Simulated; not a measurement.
System: Ta₄O, space group P4/mmm (No. 123).

The given structure:
```yaml
crystal:
  lattice:
    - [-3.25471, 0.00000, 0.00000]
    - [0.00000, -3.25471, 0.00000]
    - [0.00000, 0.00000, 14.79077]
  atoms:
    - { symbol: Ta, position: [0.00000, 0.00000, 0.07075] }
    - { symbol: Ta, position: [0.00000, 0.00000, 0.57075] }
    - { symbol: Ta, position: [0.50000, 0.50000, 0.21221] }
    - { symbol: Ta, position: [0.50000, 0.50000, 0.71221] }
    - { symbol: Ta, position: [0.50000, 0.50000, 0.92929] }
    - { symbol: Ta, position: [0.50000, 0.50000, 0.42929] }
    - { symbol: Ta, position: [0.00000, 0.00000, 0.82075] }
    - { symbol: Ta, position: [0.00000, 0.00000, 0.32075] }
    - { symbol: O, position: [0.50000, 0.50000, 0.07075] }
    - { symbol: O, position: [0.50000, 0.50000, 0.57075] }
```

Method: rigid slide of a crystal across a plane by tilting cell vector c, one fault a cell, unrelaxed, by plane-wave density functional theory with PAW datasets, free energies less that of the undisturbed cell; scalar-relativistic. Level: PBE, no spin polarisation.

```json
{"setting": "wave cutoff", "value": "420 eV"}
{"setting": "k mesh", "value": "14×14×4"}
{"setting": "occupations", "value": "Gaussian"}
{"setting": "smearing width", "value": "0.15 eV"}
{"setting": "k shift", "value": "(0, 0, 0) (mesh steps)"}
{"setting": "start", "value": "relaxed"}
{"setting": "height of the cut", "value": "0 (fraction of cell vector c)"}
{"setting": "slip vector", "value": "(1, -1) (multiples of cell vectors a and b)"}
```

Describe the result: the fault energy and shear traction against slip. The slip takes the values 0.0000, 0.1667, 0.3333, 0.5000.

The highest fault energy among the points, the barrier to rigid slip along this vector, is 6530 mJ/m² at slip 0.5, half-way along the vector; no local minimum, hence no metastable fault, shows among the points. The shear traction goes from 0.00 GPa at slip 0.0000 to 0.01 GPa at 0.5000, not monotonically, with a high of 44.87 GPa at 0.3333.

```csv
slip (fraction of the slip vector),fault energy (mJ/m²),shear traction (GPa)
0.0000,0.0,0.00
0.1667,1107.8,32.44
0.3333,4573.4,44.87
0.5000,6534.1,0.01
```

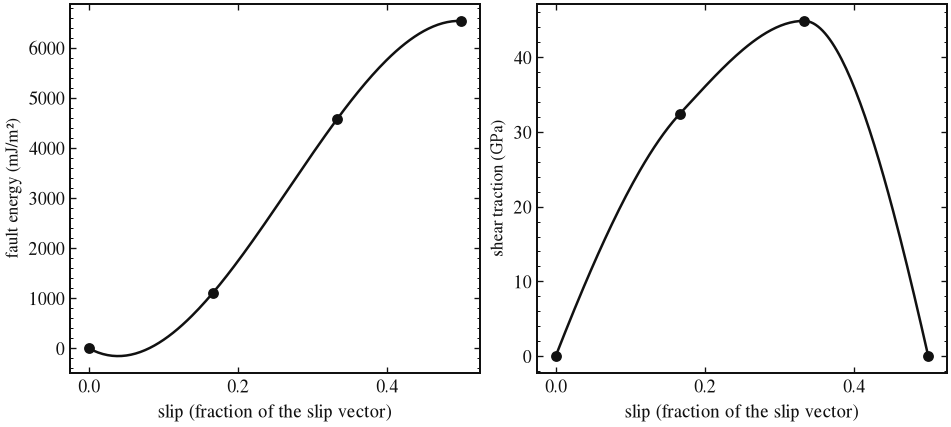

Caveats: atoms far too close at some points of the scan.

Run times: 4 of the runs behind this (PBE single point; inputs of 10 atoms) took 26 s to 1.7 min of wall time each, on 2 threads of Arm Neoverse V2. Launch command: `dft run input.yaml --threads 2 --pin off --max-ram 5120MiB --backend cpu --events-out ev --progress --plain --runs-dir out`. The hosts were shared, and the program was a development build.
